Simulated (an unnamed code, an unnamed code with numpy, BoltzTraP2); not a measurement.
# VCl2O: Seebeck coefficient, 900 K against p-type doping, fitted and tested on a withheld row

System: VCl2O, 1 V, 2 Cl and 1 O in the cell, space group Immm. Cell as run: a = 6.791, b = 6.791, c = 6.791 Å, angles 150.4, 149.5, 43.0°, 4 atoms. From the study “Band extrema and thermoelectric coefficients of VCl2O”.

Method: DFT PBEsol+U, scalar-relativistic, plane waves, PAW (unnamed code). Settings shared by all rows: cutoff 420 eV, Gaussian occupations. At 300 K and 1e18 cm⁻³ the holes give a Lorenz number of 2.33e-8 V²/K², against 1.86e-8 for one parabolic band: non-parabolic or further bands raise it, and so does an edge that the interpolation resolves poorly, so the value is rough. Semilocal functionals usually give gaps that are too small, and light masses that are too light along with them. With a net moment the two band edges can belong to opposite spins, so this gap need not be an optical one.

Boltzmann transport in rigid bands with a constant relaxation time, without phonon drag. Mean of the diagonal.

Computed values, one withheld:

```csv
p-type doping (cm⁻³),"Seebeck coefficient, 900 K (μV/K)"
1.000e17,110.5
1.000e18,217.0
3.000e18,426.1
1.000e19,569.5
3.000e19,517.9
1.000e20,?
3.000e20,328.6
1.000e21,232.2
```

Q: Fit the rows given and predict the Seebeck coefficient, 900 K at p-type doping = 1.000e20 cm⁻³.

**Law.** For a non-degenerate semiconductor the Seebeck coefficient moves by (k/e) ln 10 = 198 μV/K for each decade of carriers, a straight line in log10 n. Only rows with |S| over 200 μV/K (a picked bound, near the onset of degeneracy) and past any maximum of |S| are used. In symbols, S = c0 + c1 log10 n, with Seebeck coefficient, 900 K in μV/K.

**Fit.** Least squares on 3 rows: the means are 20.318 for log10 n and 359.567 for the value; the sums about the means are Sxx = 1.19769 and Sxy = -224.946. So c1 = Sxy/Sxx = -187.817 and c0 = 359.567 − c1 × 20.318 = 4175.64.

```csv
p-type doping (cm⁻³),log10 n,computed,fit,computed − fit
3.000e19,19.477,517.9,517.53,0.37
3.000e20,20.477,328.6,329.71,-1.11
1.000e21,21,232.2,231.48,0.72
```

The slope is -188 μV/K a decade, 95 % of the non-degenerate 198.

**Prediction.** At p-type doping = 1.000e20 cm⁻³, log10 n = 20, so the law predicts 419.30 μV/K. The computed value is 420.3 μV/K, 1.00 above the prediction (0.2 % of it). The row lies between fitted rows, so this is an interpolation.

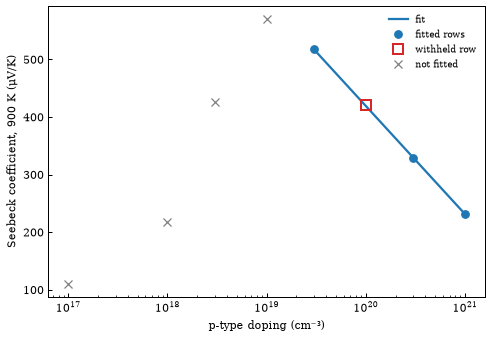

The rows, the fitted law and the withheld row.

Wall times in the study that this comes from, which may hold more runs than are used here (unnamed code, PBEsol+U, spin-polarised, VCl2O, 4 atoms, cutoff 420 eV), all on 2 threads of AMD EPYC 9R45 (Zen 5), shared host:

| run | k-mesh | dense mesh | runs | wall time |
| --- | --- | --- | --- | --- |
| SCF | 8×8×8 | – | 1 | 5.5 s |
| cell relaxation | 10×10×10 | – | 2 | 63 to 78 s each |
| SCF, dense-mesh levels and bands, from a saved state | 10×10×10 | 12×12×12 | 1 | 12 s |
| SCF and states at listed k-points, from a saved state | 10×10×10 | – | 3 | 4.9 to 8 s each |

[Launcher and loader lines and one remark on files are left out of these logs.]

[Logs are printed without paths, hosts, clocks, repeated set-up lines and the standing remarks that a program may print on its own settings, such as how far it seeks lower states.]

[Hosts, paths, dates, database ids (printed as entryN), source tags and the programs' standing remarks are cut or masked in the printed files.]
